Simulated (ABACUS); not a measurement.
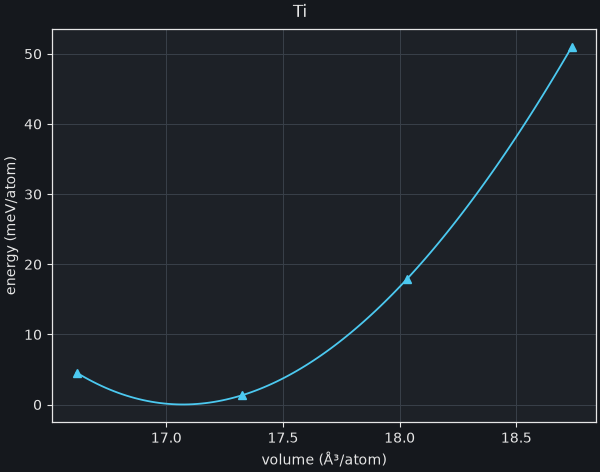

The picture above shows the energy against volume for Ti, space group Im-3m (No. 229).

Starting cell:
```cif
data_structure
_symmetry_space_group_name_H-M 'P 1'
_symmetry_Int_Tables_number 1
_cell_length_a 2.8423
_cell_length_b 2.8423
_cell_length_c 2.8423
_cell_angle_alpha 109.471
_cell_angle_beta 109.471
_cell_angle_gamma 109.471
_cell_volume 17.68
loop_
_atom_site_label
_atom_site_type_symbol
_atom_site_fract_x
_atom_site_fract_y
_atom_site_fract_z
_atom_site_occupancy
Ti1 Ti 0.00000 0.00000 0.00000 1
```

Method: DFT in plane waves or numerical atomic orbitals with pseudopotentials, no spin polarisation; energies at scaled volumes of the given cell, shape and fractions fixed, counted from the fit's minimum, third-order Birch-Murnaghan fit (ABACUS 3.10.1). Level: SCAN.

k mesh 8×8×8; occupations Fermi–Dirac; smearing width 0.05 eV; potentials SG15 ONCV 1.2 PBE; wave cutoff 1361 eV; density cutoff 5442 eV; program settings basis DZP.

From this curve and the settings, what does the calculation give for the pressure at the same points?

The pressure falls from 3.25 GPa at volume 16.62 Å³/atom to −9.13 GPa at 18.74 Å³/atom, and changes sign near 17.09 Å³/atom.

| volume (Å³/atom) | pressure (GPa) |
| --- | --- |
| 16.62 | 3.25 |
| 17.32 | −1.63 |
| 18.03 | −5.75 |
| 18.74 | −9.13 |

Caveats: coarse k mesh; home made orbitals.

Run times: 4 of the runs behind this (SCAN equation of state) needed 11 to 12 s of wall time each, on 4 MPI ranks of AMD EPYC 7R13 (Zen 3). The hosts were shared with other jobs.
